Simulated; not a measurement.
# Energy of GaP along a shift of atoms along one path

System: GaP (4 atoms in the cell).
Method: DFT PBEsol, scalar-relativistic, plane waves, PAW, PAW set soft_1, no spin polarisation.

The 7 runs differ only in the geometry, by a shift of atoms along one path in a fixed cell. The shift s is measured from run 4: Ga1 moves along the Cartesian direction (0.00, 0.00, 1.00), and Ga2 with it in fixed proportion. The structure derives from a Materials Project entry.

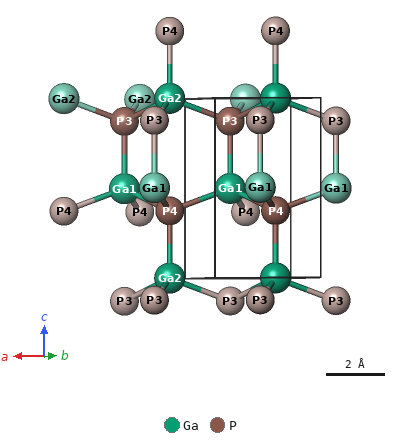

Figure 1. The structure of run 4 (ball-and-stick view of the cell of the calculation, repeated 2 × 1 × 1, seen at an oblique angle; neighbours outside the cell are drawn fainter; atoms are numbered from 1 in the order of the input).

### Input of run 4
```yaml
crystal:
  lattice:
    - [3.7725705171, 0.0, 0.0]
    - [-1.8862852585, 3.2671419054, 0.0]
    - [0.0, 0.0, 6.2189651981]
  atoms:
    - { symbol: Ga, position: [0.6666666667, 0.3333333333, 0.5000605431] }
    - { symbol: Ga, position: [0.3333333333, 0.6666666667, 6.05431e-05] }
    - { symbol: P, position: [0.6666666667, 0.3333333333, 0.8739394569] }
    - { symbol: P, position: [0.3333333333, 0.6666666667, 0.3739394569] }
basis:
  ecutwfc: 420
kpoints:
  mp_grid: { grid: [9, 9, 4] }
hamiltonian:
  xc: pbesol
  pseudopotentials: { kind: paw, paw: { folder: soft_1 } }
scf:
  occupations: { method: gaussian, width: 0.05 }
output:
  forces: true
  stress: true
  eigenvalues: true
```

Command:
```bash
dft run input.yaml --threads 1 --pin off --max-ram 2048MiB --backend cpu --events-out ev --progress --plain --runs-dir out
```

Lattice vectors (Å) and fractional positions of run 4:
```
   3.772571    0.000000    0.000000
  -1.886285    3.267142    0.000000
   0.000000    0.000000    6.218965
Ga  0.666667  0.333333  0.500061
Ga  0.333333  0.666667  0.000061
P   0.666667  0.333333  0.873939
P   0.333333  0.666667  0.373939
```

Run 5 differs from it as follows:
```diff
-    - { symbol: Ga, position: [0.6666666667, 0.3333333333, 0.5000605431] }
-    - { symbol: Ga, position: [0.3333333333, 0.6666666667, 6.05431e-05] }
+    - { symbol: Ga, position: [0.6666666667, 0.3333333333, 0.5149367925] }
+    - { symbol: Ga, position: [0.3333333333, 0.6666666667, 0.0149367925] }
```

### Results, with one run withheld

```tsv
run	shift s of Ga1 (Å)	free energy per atom, from the lowest run given (meV)	pressure (GPa)	gap on the mesh (eV)	force along the path (eV/Å)
1	−0.2775	151.57	7.03	0.44	3.466
2	−0.1850	77.08	5.88	0.73	2.890
3	−0.0925	22.10	4.97	1.12	1.768
4	0.0000	0.00	4.51	1.36	0.035
5	0.0925	?	?	?	?
6	0.1850	116.71	6.01	0.98	−5.621
7	0.2775	293.49	8.63	0.55	−9.853
```

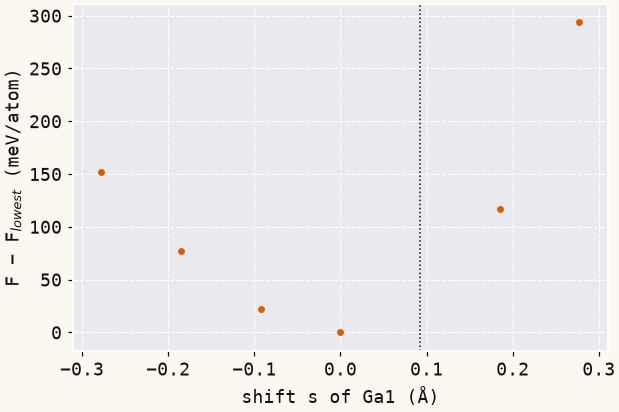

Figure 2. Free energy per atom of the runs given; the dotted line marks run 5.

Fit the runs given and predict run 5.

A cubic polynomial in the coordinate, fitted to the 6 runs given, misses them by at most 1.17 meV per atom. With x = s + 0.0154, it reads F = −0.31018 − 98.986 x + 2737.8 x² + 3479.4 x³ (meV per atom). At run 5 it gives 25.25 meV per atom, and the run itself gives 25.79. The slope of the fit gives a force −dF/ds of −2.453 eV/Å along the path (summed over the atoms that move), and the printed forces give −2.389 eV/Å. The fit has its minimum at s = 0.0021 Å. So low a polynomial doesn't follow these energies more closely. The gap on the mesh lies between 0.44 eV (run 1) and 1.36 eV (run 4); run 5 has 1.30 eV. These are gaps of this functional on this mesh, which can miss the band edges; they aren't the measured gap.

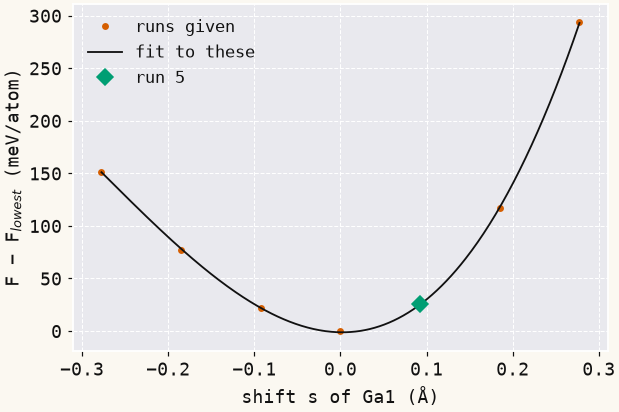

Figure 3. The fit and the withheld run.

### Output, shortened to warnings, some set-up lines, iterations and results (run 5)
```
Warning: [file] the record states the generating functional pbe (its physics header spells it `PBE`), which answers neither for hamiltonian.xc's functional nor for the pbesol family's — results may be inconsistent (PPs are generated against a specific XC)
Warning: [file] the record states the generating functional pbe (its physics header spells it `PBE`), which answers neither for hamiltonian.xc's functional nor for the pbesol family's — results may be inconsistent (PPs are generated against a specific XC)
Basis set: ecut = 420 eV, 1521 PW (Γ), exchange–correlation on 54×54×90 points (8 copies of the dense FFT grid, shifted against one another)
Symmetry: 12 space group operations
k-points: 36 of 324 (time reversal used)
Initial density: superposition of atomic densities (chi_scale 0.1, normalization cell, long waves kept (reshape's long-wave potential 0.00 eV rms))
[...]
SCF iter   1: F=—  HF=-8968.285453 eV  |F-HF|=—  |Δ(HF+E_count)|=         —  Δρ=4.67e-2  dr2=1.34e0  ethr=3.10e-3  ⟨swp⟩=6.8  Hψ=4178  notcnv=0
SCF iter   2: F=—  HF=-8968.017655 eV  |F-HF|=—  |Δ(HF+E_count)|=   2.68e-1  Δρ=2.70e-2  dr2=4.00e-1  ethr=3.10e-3  ⟨swp⟩=2.0  Hψ=1230  notcnv=0
SCF iter   3: F=—  HF=-8967.955362 eV  |F-HF|=—  |Δ(HF+E_count)|=   6.23e-2  Δρ=5.73e-3  dr2=2.31e-2  ethr=1.11e-3  ⟨swp⟩=2.1  Hψ=1513  notcnv=0
SCF iter   4: F=—  HF=-8967.934170 eV  |F-HF|=—  |Δ(HF+E_count)|=   2.12e-2  Δρ=2.12e-3  dr2=5.39e-3  ethr=6.40e-5  ⟨swp⟩=2.0  Hψ=1584  notcnv=0
SCF iter   5: F=—  HF=-8967.934359 eV  |F-HF|=—  |Δ(HF+E_count)|=   1.88e-4  Δρ=8.99e-4  dr2=6.78e-4  ethr=1.50e-5  ⟨swp⟩=2.2  Hψ=1472  notcnv=0
SCF iter   6: F=—  HF=-8967.934953 eV  |F-HF|=—  |Δ(HF+E_count)|=   5.94e-4  Δρ=1.16e-4  dr2=1.36e-5  ethr=1.88e-6  ⟨swp⟩=3.0  Hψ=1453  notcnv=0
SCF iter   7: F=—  HF=-8967.934978 eV  |F-HF|=—  |Δ(HF+E_count)|=   2.45e-5  Δρ=3.32e-5  dr2=6.76e-7  ethr=3.78e-8  ⟨swp⟩=2.6  Hψ=1430  notcnv=0
SCF iter   8: F=-8967.934979 eV  HF=-8967.934979 eV  |F-HF|=4.01e-8  |Δ(HF+E_count)|=   1.47e-6  Δρ=5.77e-6  dr2=2.89e-8  ethr=2.78e-10  ⟨swp⟩=7.8  Hψ=3986  notcnv=0
SCF 1 converged in 8 iterations: F = -8967.934979 eV  dr2 = 2.89e-8
SCF converged after 8 iterations
Free energy (F): -8967.934979 eV
Harris-Foulkes:  -8967.934979 eV  (|F-HF|=4.01e-8)
Internal energy: -8967.934979 eV  (E = F + TS)
E sigma→0 (E₀):  -8967.934979 eV
Fermi energy:    8.602253 eV
--- Per-component energies (eV) ---
  E_band       = -101.204929
  E_kinetic    = 365.000175
  E_local      = -3284.630594  (includes V_loc(G=0)·N_el)
  E_nonlocal   = -117.872240
  E_hartree    = 2002.122928
  E_xc         = -271.999736
  E_vxc        = -236.866503  (∫ρ·V_xc dr)
  E_paw        = -4991.407041  (= ΣΔE_a)
  E_vpaw       = -831.080828  (= ΣTr[D̂ρ^β])
  E_aug_tail   = -0.000395  (compensation charges beyond the density's cutoff)
  E_ewald      = -2670.966227
  E_core_change = 1.818150  (= ΣΔE_core)
  E_smearing   = -0.000000  (= −TS)
  E_closure    = 0.000000  (closes the sum)
  Σ components = -8967.934979   (vs F -8967.934979, Δ=0.00e0)
--- Forces (eV/Å), atoms counted from 1 ---
  atom   1  Ga     0.00000000     0.00000000    -1.19435353
  atom   2  Ga     0.00000000    -0.00000000    -1.19435353
  atom   3  P     -0.00000000    -0.00000000     1.19435427
  atom   4  P      0.00000000     0.00000000     1.19435427
  max |Σ_I F_I| component: 1.47e-6 eV/Å
--- Stress (GPa, compression-positive) ---
        2.289368       0.000000      -0.000000
        0.000000       2.289368       0.000000
       -0.000000       0.000000       9.683704
  P = ⅓ Tr σ = 4.7541 GPa (47.541 kbar)
```

The program warns: the PAW datasets were made with another functional.

Time and hardware: 7 timed runs behind this (PBEsol single point; inputs of 4 atoms) took 12 to 14 s of wall time each (median 13 s), on one thread of Arm Neoverse N1. The hosts were shared, so the times are rough. The program was a development build.
